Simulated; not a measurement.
# ClGeH3OSi: reading failed and doubtful runs

Aim: try 3 inputs for ClGeH3OSi as typed, read how each ends, and find what has to change.

The runs use an electronic-structure code, Gaussian basis; the settings change from run to run.

## Step 1: The relaxed structure

The geometry comes from an earlier relaxation with PBE0-D4 in a triple-zeta def2 set; it is a stationary point, not always the lowest conformer.

7 atoms, charge 0, spin multiplicity 1.

Atoms are counted from 1 here; the program's logs count them from 0.

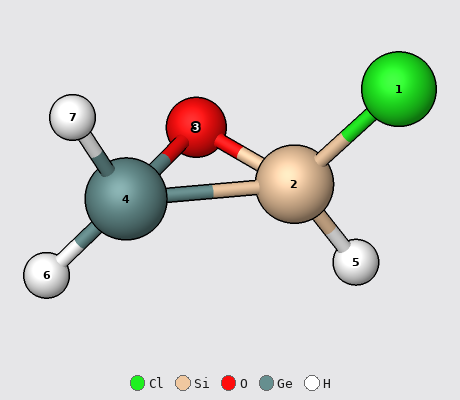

The structure; chlorine green, silicon light orange, oxygen red, germanium teal, hydrogen white; atoms are numbered from 1 in the order of the file.

As a file:

```xyz
7
ClGeH3OSi
Cl    0.9467   -2.4888    0.6557
Si   -0.2693   -1.0382   -0.1018
O     0.3998    0.0132   -1.1574
Ge    0.0448    1.1529    0.3269
H    -1.5380   -1.6919   -0.4844
H    -0.9002    2.2741   -0.1282
H     1.3775    1.7107    0.8435
```

## Step 2: Attempt 1

in.yaml reads:

```yaml
crystal:
  periodic: [false, false, false]
  atoms:
    - {symbol: Cl, position_ang: [0.946668, -2.488778, 0.655655]}
    - {symbol: Si, position_ang: [-0.269326, -1.038189, -0.101796]}
    - {symbol: O, position_ang: [0.399821, 0.013176, -1.157412]}
    - {symbol: Ge, position_ang: [0.044767, 1.152857, 0.326895]}
    - {symbol: H, position_ang: [-1.537989, -1.691914, -0.484359]}
    - {symbol: H, position_ang: [-0.900248, 2.274099, -0.128214]}
    - {symbol: H, position_ang: [1.377507, 1.710650, 0.843530]}
basis:
  gaussian: {orbitals: 6-31G}
hamiltonian: {xc: {name: HF}}
correlation: {active_space: {window: {electrons: 3, orbitals: 2}}}
scf: {lower_state_search: light}
output: {forces: true}
```

Run with:

```
dft run in.yaml --threads 2 --pin off --events-out ev --progress --plain --max-ram 4352MiB
```

Log:

```text
Functional definition: HF
  name "HF"
  cite "Fock, Z. Phys. 61, 126 (1930) doi:10.1007/BF01340294"
  parent pbe
  exchange = exact_x
  correlation = 0
701 factors; integrals over basis functions are off by at most 4.1e-4 eV
mean field evaluation 1: about -78907.4810 eV, gradient 4.0e1 eV
mean field evaluation 2: about -78907.5970 eV, gradient 4.0e1 eV
mean field evaluation 4: about -78911.3124 eV, gradient 2.5e0 eV
mean field evaluation 8: about -78911.3506 eV, gradient 1.9e-1 eV
mean field -78911.35096628 eV, -2899.9386599760 hartree, gradient 2.4e-6 eV, S^2 0.000000; 0 other end points of the search recorded, 0 dependent functions left out
reference -78911.35096628 eV, -2899.9386599760 hartree; 37, 37 occupied and 33, 33 virtual orbitals, 701 factors
Error: 3 electrons in 2 orbitals form no window around the highest filled level of the reference
```

It took 0.45 s on 2 threads of INTEL XEON PLATINUM 8581C at 2.30GHz, shared host.

**Diagnosis.** It ended in an error. The active space doesn't fit the electrons. To mend it, choose a window whose electrons and orbitals fit the reference.

## Step 3: Attempt 2

in.yaml reads:

```yaml
crystal:
  periodic: [false, false, false]
  atoms:
    - {symbol: Cl, position_ang: [0.962660, -2.423471, 0.690216]}
    - {symbol: Si, position_ang: [-0.210723, -1.013658, -0.109434]}
    - {symbol: O, position_ang: [0.456675, 0.072337, -1.130835]}
    - {symbol: Ge, position_ang: [0.065416, 1.160078, 0.357066]}
    - {symbol: H, position_ang: [-1.621108, -1.580722, -0.567949]}
    - {symbol: H, position_ang: [-0.835197, 2.349239, -0.097959]}
    - {symbol: H, position_ang: [1.475269, 1.734524, 0.813061]}
basis:
  gaussian: {orbitals: 6-31G}
magnetization: {spin_polarized: true, initial_magnetization: 1}
hamiltonian: {xc: {name: CAM-B3LYP}}
output: {forces: true}
```

Launched as before.

Log:

```text
Error: a molecule whose nuclei and cores have a total charge of 74 cannot have a net charge of 0 together with 1 unpaired electrons
```

It took 0.05 s on 2 threads of INTEL XEON PLATINUM 8581C at 2.30GHz, shared host.

Diagnosis: The program refused the input. The number of unpaired electrons doesn't fit the electron count. Its coordinates are also moved off the relaxed structure. Cure: make charge and initial_magnetization agree: an even electron count takes an even number of unpaired electrons.

## Step 4: Attempt 3

in.yaml reads:

```yaml
crystal:
  periodic: [false, false, false]
  atoms:
    - {symbol: Cl, position_ang: [0.946668, -2.488778, 0.655655]}
    - {symbol: Si, position_ang: [-0.269326, -1.038189, -0.101796]}
    - {symbol: O, position_ang: [0.399821, 0.013176, -1.157412]}
    - {symbol: Ge, position_ang: [0.044767, 1.152857, 0.326895]}
    - {symbol: H, position_ang: [-1.537989, -1.691914, -0.484359]}
    - {symbol: H, position_ang: [-0.900248, 2.274099, -0.128214]}
    - {symbol: H, position_ang: [1.377507, 1.710650, 0.843530]}
basis:
  gaussian: {orbitals: aug-cc-pVTZ}
hamiltonian: {xc: {name: HF}}
correlation: {active_space: {window: {electrons: 40, orbitals: 30}}}
output: {forces: true}
```

Same command.

Log:

```text
Functional definition: HF
  name "HF"
  cite "Fock, Z. Phys. 61, 126 (1930) doi:10.1007/BF01340294"
  parent pbe
  exchange = exact_x
  correlation = 0
1590 factors; integrals over basis functions are off by at most 1.1e-3 eV
mean field evaluation 1: about -78924.0160 eV, gradient 4.5e1 eV
mean field evaluation 2: about -78924.2335 eV, gradient 4.6e1 eV
mean field evaluation 4: about -78928.5380 eV, gradient 3.5e0 eV
mean field evaluation 8: about -78928.6072 eV, gradient 2.5e-1 eV
mean field -78928.60755411 eV, -2900.5728278818 hartree, gradient 3.8e-6 eV, S^2 0.000000; 0 other end points of the search recorded, 0 dependent functions left out
reference -78928.60755411 eV, -2900.5728278818 hartree; 37, 37 occupied and 237, 237 virtual orbitals, 1590 factors
Error: with its determinants' occupation strings and the model space of its search, the run needs 173.30 GiB of memory, and 4.25 GiB are given
refused for memory
```

Run time: 19 s. Hardware: 2 threads of INTEL XEON PLATINUM 8581C at 2.30GHz, shared host; peak memory 1.2 GiB.

What is wrong: The program declined to go on. Its message: «with its determinants' occupation strings and the model space of its search, the run needs 173.30 GiB of memory, and 4.25 GiB are given» The run needs more memory than it was given. It asks for 173.30 GiB, and 4.25 GiB are there. Fix: give it more memory, or shrink what the message names as the largest carriers.

## Step 5: Summary

```
attempt            level                ended                                                            cause    time
      1         HF/6-31G  stopped by an error                       the active space doesn't fit the electrons  0.45 s
      2  CAM-B3LYP/6-31G              refused  the number of unpaired electrons doesn't fit the electron count  0.05 s
      3   HF/aug-cc-pVTZ              refused                      the run needs more memory than it was given    19 s
```

**Reading.** 1 stopped by an error, 2 refused.

Hardware for the timed run behind this: 2 threads of Intel Xeon Platinum 8581C. The machine was shared with other jobs. The program was a development build.
